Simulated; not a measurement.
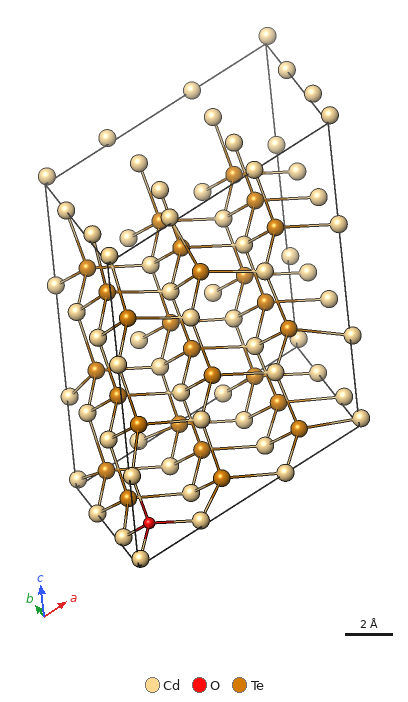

*The structure (ball-and-stick view of the cell of the calculation, seen slightly off an axis).*

## Single-point calculation of Cd27Te26O (part 1 of 2)

The run: single-point calculation of Cd27Te26O (defect cell, 54 atoms in the cell). Method and program: DFT PBE, scalar-relativistic, plane waves, PAW, spin-polarised.

The structure derives from an entry of the Crystallography Open Database.

The input:
```yaml
crystal:
  lattice:
    - [0.0, 9.615, 9.615]
    - [9.615, 0.0, 9.615]
    - [9.615, 9.615, 0.0]
  atoms:
    - { symbol: Cd, position: [0.0142797909, 0.0154097245, 0.0154520012] }
    - { symbol: Cd, position: [0.0144468239, 0.0150167356, 0.2886059115] }
    - { symbol: Cd, position: [0.0009261653, 0.000862706, 0.6658724993] }
    - { symbol: Cd, position: [0.0146476032, 0.288921107, 0.0147890245] }
    - { symbol: Cd, position: [0.0031795173, 0.3311234911, 0.3312658605] }
    - { symbol: Cd, position: [0.0032272286, 0.331123441, 0.6675710298] }
    - { symbol: Cd, position: [0.0009238976, 0.6660787088, 0.0007368272] }
    - { symbol: Cd, position: [0.0031528907, 0.6674661117, 0.3312874622] }
    - { symbol: Cd, position: [0.0010723538, 0.6658943326, 0.6656696925] }
    - { symbol: Cd, position: [0.2880170946, 0.015186264, 0.0150740812] }
    - { symbol: Cd, position: [0.3313106487, 0.0027675105, 0.3314812459] }
    - { symbol: Cd, position: [0.331260506, 0.0028875597, 0.6679198693] }
    - { symbol: Cd, position: [0.3313882621, 0.3314017326, 0.0028662594] }
    - { symbol: Cd, position: [0.3332910472, 0.3332974578, 0.3333924403] }
    - { symbol: Cd, position: [0.3317079774, 0.3313826271, 0.6676960982] }
    - { symbol: Cd, position: [0.3313349765, 0.6678688174, 0.0029632901] }
    - { symbol: Cd, position: [0.3316652144, 0.6677283685, 0.3313715266] }
    - { symbol: Cd, position: [0.336227733, 0.6658269652, 0.6658515623] }
    - { symbol: Cd, position: [0.6656173892, 0.0008922688, 0.0009209777] }
    - { symbol: Cd, position: [0.667047596, 0.0030593381, 0.3317110046] }
    - { symbol: Cd, position: [0.6658575526, 0.0007324379, 0.6660205303] }
    - { symbol: Cd, position: [0.6671383633, 0.3316615928, 0.0031023956] }
    - { symbol: Cd, position: [0.6673710487, 0.331635037, 0.3316493491] }
    - { symbol: Cd, position: [0.6661577697, 0.335794309, 0.6658707422] }
    - { symbol: Cd, position: [0.6659110177, 0.6659585976, 0.000788549] }
    - { symbol: Cd, position: [0.6662094178, 0.6657245072, 0.3359286406] }
    - { symbol: Cd, position: [0.6661205919, 0.6656192715, 0.6657490119] }
    - { symbol: O, position: [0.0829090963, 0.0837213396, 0.0834680568] }
    - { symbol: Te, position: [0.0804201151, 0.0802656174, 0.4108329127] }
    - { symbol: Te, position: [0.0803794451, 0.0802962148, 0.762031348] }
    - { symbol: Te, position: [0.0804733574, 0.4109945684, 0.0803509904] }
    - { symbol: Te, position: [0.0827516866, 0.4167510084, 0.4168392673] }
    - { symbol: Te, position: [0.0807429608, 0.4108112709, 0.7613120919] }
    - { symbol: Te, position: [0.08042883, 0.7619427714, 0.0804214503] }
    - { symbol: Te, position: [0.0807046019, 0.7615295038, 0.4105976793] }
    - { symbol: Te, position: [0.0848221572, 0.7496190545, 0.7494758889] }
    - { symbol: Te, position: [0.4105583092, 0.0805302513, 0.0805844664] }
    - { symbol: Te, position: [0.4163699047, 0.0827982708, 0.4171657724] }
    - { symbol: Te, position: [0.4107572389, 0.0804963372, 0.7617140221] }
    - { symbol: Te, position: [0.4164510573, 0.4171144507, 0.082883665] }
    - { symbol: Te, position: [0.416658076, 0.416961686, 0.4169143194] }
    - { symbol: Te, position: [0.4159013428, 0.4155972094, 0.7510603605] }
    - { symbol: Te, position: [0.410777096, 0.7618016613, 0.0804781503] }
    - { symbol: Te, position: [0.4159582695, 0.7509618848, 0.4156233103] }
    - { symbol: Te, position: [0.4159039252, 0.7510611274, 0.7511382009] }
    - { symbol: Te, position: [0.7609854992, 0.0807359462, 0.080799409] }
    - { symbol: Te, position: [0.7611022099, 0.0806800385, 0.4109412768] }
    - { symbol: Te, position: [0.749699775, 0.0844150043, 0.7497116998] }
    - { symbol: Te, position: [0.7612053647, 0.4109078026, 0.0807021486] }
    - { symbol: Te, position: [0.7513159938, 0.4155098287, 0.415622928] }
    - { symbol: Te, position: [0.7513458753, 0.4154501964, 0.7512479954] }
    - { symbol: Te, position: [0.7496784182, 0.7496833503, 0.0845223802] }
    - { symbol: Te, position: [0.7512915811, 0.7511992135, 0.4155664384] }
    - { symbol: Te, position: [0.7498212844, 0.7495344728, 0.7495754287] }
magnetization:
  spin_polarized: true
basis:
  ecutwfc: 420
  fft_grid_basis: typed
kpoints:
  mp_grid: { grid: [1, 1, 1] }
hamiltonian:
  xc: pbe
  pseudopotentials: { kind: paw }
scf:
  occupations: { method: gaussian, width: 0.05 }
  n_extra_bands: 20
output:
  forces: true
  stress: false
  eigenvalues: true
  bader: false
  write_density: false
  volumetric_format: npy
  populations: true
  band_densities:
    - { e_range: [-0.69, -0.08] }
    - { e_range: [0.07, 0.68] }
    - { e_range: [-0.13, 0.11] }
    - { e_range: [-0.97, -0.58] }
    - { e_range: [1.25, 1.31] }
    - { e_range: [-1.69, -1.29] }
  dos:
    e_range: [-30, 8]
    de: 0.02
    method: { smearing: { sigma: 0.03, scheme: gaussian } }
    projected: { site_lists: { Cd: [Cd], O: [O], Te: [Te] } }
checkpoint:
  read: start.run
  write: ck
  compress: false
  write_wavefunctions: false
  write_every: 100000
```

Machine: 8 threads of Arm Neoverse V1, 24 GiB of memory available, shared host.

Launch command:
```bash
dft run input.yaml --threads 8 --pin off --max-ram 16384MiB --backend cpu --events-out ev --progress --plain --runs-dir out
```

Log:
```
Warning: checkpoint.read: spin seed differs: saved 9bbb9690d5af…, current fabeab18c3a5…; the loaded state replaces the seed-built initial guess (but the starting_ns of a DFT+U solve that opens without the state's occupation matrices), so the run may converge into the producing seed's basin, or, where the symmetry group that follows from this deck's starting moments and starting_ns does not hold the saved magnetisation, lose that magnetisation at its first build. Where atoms have moved since the state was saved, this difference can also decide whether moments are moved with them. A self-consistent run of this deck without the state starts from its starting moments and, under a DFT+U term, its starting_ns
scf.n_extra_bands = 20 over 481 filled bands (N_el = 962.0): the run solves 501 bands
Engine: dft, aarch64-unknown-linux-gnu
Pseudopotentials: kind: paw
Pseudopotential: Cd, paw, valence charge 20, recommended cutoff 420 eV (normal), Cd.paw
Pseudopotential: O, paw, valence charge 6, recommended cutoff 420 eV (normal), O.paw
Pseudopotential: Te, paw, valence charge 16, recommended cutoff 420 eV (normal), Te.paw
Functional definition: PBE
  parameter kappa = 0.804
  parameter beta = 0.06672455060314922
  exchange = pbe_x(kappa = kappa, mu = beta*pi^2/3)
  correlation = pbe_c(beta = beta)
Crystal: 54 atoms, lattice volume = 1777.779 Å³
Basis set: ecut = 420 eV, 34717 PW (Γ), exchange–correlation on 192×192×192 points (8 copies of the dense FFT grid, shifted against one another)
Bands: 501, of which v1, the nominal top of the filled ones, is band 481 counted from 1 (480 counted from 0)
Symmetry: 1 space group operations
Space group: P1 (ITA 1), of the structure as read, at distance tolerance 1.2e-4 Å
k-points: 1
Non-local potential: Cd, projectors of the file, l = 0: 3, l = 1: 2, l = 2: 2, l = 3: 1
Non-local potential: O, projectors of the file, l = 0: 2, l = 1: 2, l = 2: 1
Non-local potential: Te, projectors of the file, l = 0: 2, l = 1: 2, l = 2: 2, l = 3: 2
PAW form: soft (Blöchl's): semilocal exchange-correlation on the pseudo side does not see the compensation charge
PAW one-centre angular grid: Cd, 590 points (default); XC on 64 Gauss nodes
PAW one-centre angular grid: O, 110 points (default); XC on 64 Gauss nodes
PAW one-centre angular grid: Te, 590 points (default); XC on 64 Gauss nodes
Initial density: read from a saved state, or passed on in memory by an earlier SCF of this step, an earlier step, the calling program or the single point that the run made first
Stability of the state it starts from, as read at its close in the collinear treatment: not read negative (Ritz values of 1 − χ₀K, real part plus size of imaginary part, from 0.74 to 0.86, by its mixing steps under no symmetry); its run was given moments
Initial wavefunctions: pseudopotential atomic-orbital guess
Functional: x = pbe(κ = 0.804, μ = 0.2195149727645171), c = pbe(β = 0.06672455060314922)
iter 1 solved again at ethr=1.24e-7 eV; its pass at ethr=3.10e-3 eV (dr2=1.19e-3 eV) is discarded
SCF iter   1: F=—  HF=-404931.270143 eV  |F-HF|=—  |Δ(HF+E_count)|=         —  Δρ=4.07e-7 (↑4.06e-7 ↓4.07e-7)  dr2=1.45e-8  dr2_m=4.17e-12  M=0.000 μB ∫|m|=0.000 μB  β_m=0.30  ethr=1.24e-7  ⟨swp⟩=4.0  Hψ=6788  notcnv=0
eigensolver tolerance schedule: the retry pair's looser diagonalisation over-reported the residual by 82123.67 of it (diagonalisation noise at an unbounded share of the residual, at the tolerance the schedule requests for it); recorded, not acted on — ethr = c·dr2/N_el stays at c = 1.0e-1
preconditioner: auto → Resta (q_TF=auto, 2.463 Å⁻¹)  ε∞=5.9  [insulator: Δε(μ)=0.176 eV  Ē_g=8.800 eV  σ=0.050 eV  W_gap=0.99  n_scr=458 (ndim 8)  ℏωp=19.4 eV  f_vac=0.189  D(μ)=3.47/eV (n_scr^D=8)  ε∞_Penn≈5.9]
spin=Collinear: Resta preconditioning applied to the charge; magnetization (m = ρ↑ − ρ↓) channel mixes plain (no charge-response kernel on spin).
SCF iter   2: F=—  HF=-404931.268941 eV  |F-HF|=—  |Δ(HF+E_count)|=   1.20e-3  Δρ=1.68e-7 (↑1.68e-7 ↓1.66e-7)  dr2=3.40e-9  dr2_m=2.17e-12  M=0.000 μB ∫|m|=0.000 μB  β_m=0.29  ethr=1.51e-12  ⟨swp⟩=9.0  Hψ=5450  notcnv=0
SCF iter   3: F=-404931.268941 eV  HF=-404931.268941 eV  |F-HF|=2.91e-9  |Δ(HF+E_count)|=  7.57e-10  Δρ=1.30e-7 (↑1.30e-7 ↓1.29e-7)  dr2=2.19e-9  dr2_m=1.36e-12  M=0.000 μB ∫|m|=0.000 μB  ethr=1.00e-12  ⟨swp⟩=1.0  Hψ=2014  notcnv=0
SCF 1 converged in 3 iterations: F = -404931.268941 eV  dr2 = 2.19e-9
  greatest PAW one-centre occupation: 1.000 electrons in one spin orbital (limit 2), on the Cd atom at site 13 (counted from 0), in its partial waves of l = 0
NSCF: frozen V_eff on 1 k-points
SCF converged after 3 iterations
Magnetization: 0.0000 μB (481.0000 up, 481.0000 down)
Absolute magnetization: 0.0000 μB (∫|ρ↑−ρ↓|, with the PAW one-centre terms)
Spin contamination: 0.0000 ħ² per cell (⟨S²⟩ above its minimum at these occupations)
Per-site moments (μB) at R_I (Å): [(-6.2717220097252805e-9, 0.9386550997530845), (-8.94294435200228e-9, 0.939484243211604), (2.9570809736456706e-8, 1.150556651793683), (-8.343837907752244e-9, 0.9397664270568373), (5.498516589327834e-9, 1.14864620656156), (3.838614606258124e-9, 1.1484597599689301), (2.980738815968252e-8, 1.1506439344801254), (4.829137429184109e-9, 1.1483768815510795), (2.902282637562025e-8, 1.1506695685404402), (-1.1857174289761637e-8, 0.9393457072925708), (2.5645757826393097e-9, 1.1486185071986617), (4.0552260609512086e-9, 1.1485332929312182), (4.736758181924266e-9, 1.1487041920151932), (1.4359053677297045e-9, 1.1472277427983832), (6.33873388485817e-9, 1.1486361010682238), (4.532633917099227e-9, 1.1485337111366953), (3.5665534112266786e-9, 1.1485677912629897), (3.6320451964061953e-9, 1.1459845913120243), (3.00093328992153e-8, 1.1504773572116682), (5.329018192403752e-9, 1.1481933498768313), (2.940597356420014e-8, 1.1504267021794916), (6.538376987071205e-9, 1.1482343178540195), (6.129759214181408e-9, 1.1483272342543325), (4.716333939972836e-9, 1.146097948804515), (3.062759618694858e-8, 1.1504958922095785), (7.485158253654822e-9, 1.145977359511573), (3.660915150525351e-9, 1.145874530146611), (-2.9043831614004946e-7, 0.9386550997530845), (-1.5919295418802944e-8, 1.150003866790497), (-1.7821709520724485e-8, 1.149951461243338), (-1.5165743150612982e-8, 1.1502015713854976), (-4.5786780138563456e-9, 1.147410014908409), (-1.7950849061219585e-8, 1.1503272353681546), (-1.619562342061795e-8, 1.1501266609549428), (-1.4168884473007375e-8, 1.1503025278325774), (-9.937893898726116e-9, 1.1506356270977522), (-1.8243822040232408e-8, 1.1500395682617885), (-4.414131000048788e-9, 1.1472277427983832), (-1.8723737389448823e-8, 1.1501116239704057), (-5.82154767781845e-9, 1.1472712666734803), (-3.6706999067975686e-9, 1.1474732432329735), (-1.1209411350432272e-8, 1.1461357115829065), (-1.8473714625748808e-8, 1.15011700884498), (-1.0994137388347857e-8, 1.146124554218155), (-1.2379257403011353e-8, 1.1459845913120243), (-2.0494171178970934e-8, 1.1502124380286485), (-1.9590444711741614e-8, 1.150210054300862), (-1.3161572210133644e-8, 1.1504791615907015), (-1.7099601600722092e-8, 1.1502463431182317), (-1.0505284412708616e-8, 1.1460649574454538), (-8.93909109529117e-9, 1.145874530146611), (-1.488829373026965e-8, 1.1504773572116682), (-9.615649307932037e-9, 1.1459380959210288), (-1.272834799145332e-8, 1.1504267021794916)]
Free energy (F): -404931.268941 eV
Harris-Foulkes:  -404931.268941 eV  (|F-HF|=2.91e-9)
Internal energy: -404931.264606 eV  (E = F + TS)
E sigma→0 (E₀):  -404931.266774 eV
Entropy (-TS):   -0.004334 eV (-0.080 meV/atom)
Fermi energy:    7.888465 eV
--- Per-component energies (eV) ---
  E_band       = -20785.214597
  E_kinetic    = 18529.436763
  E_local      = -143873.732200  (includes V_loc(G=0)·N_el)
  E_nonlocal   = -7104.167662
  E_hartree    = 72491.708873
  E_xc         = -8084.583808
  E_vxc        = -8796.235638  (∫ρ·V_xc dr)
  E_paw        = -231643.493607  (= ΣΔE_a)
  E_vpaw       = -24523.927048  (= ΣTr[D̂ρ^β])
  E_aug_tail   = -0.002380  (compensation charges beyond the density's cutoff)
  E_ewald      = -105246.430585
  E_smearing   = -0.004334  (= −TS)
  E_closure    = -0.000000  (closes the sum)
  Σ components = -404931.268941   (vs F -404931.268941, Δ=0.00e0)
```

Cost: the run behind this (54 atoms in its input, 3 SCF iterations) took 70 s (wall time) on 8 threads of Arm Neoverse V1. The machine was shared, so the time is rough. The program was a development build.
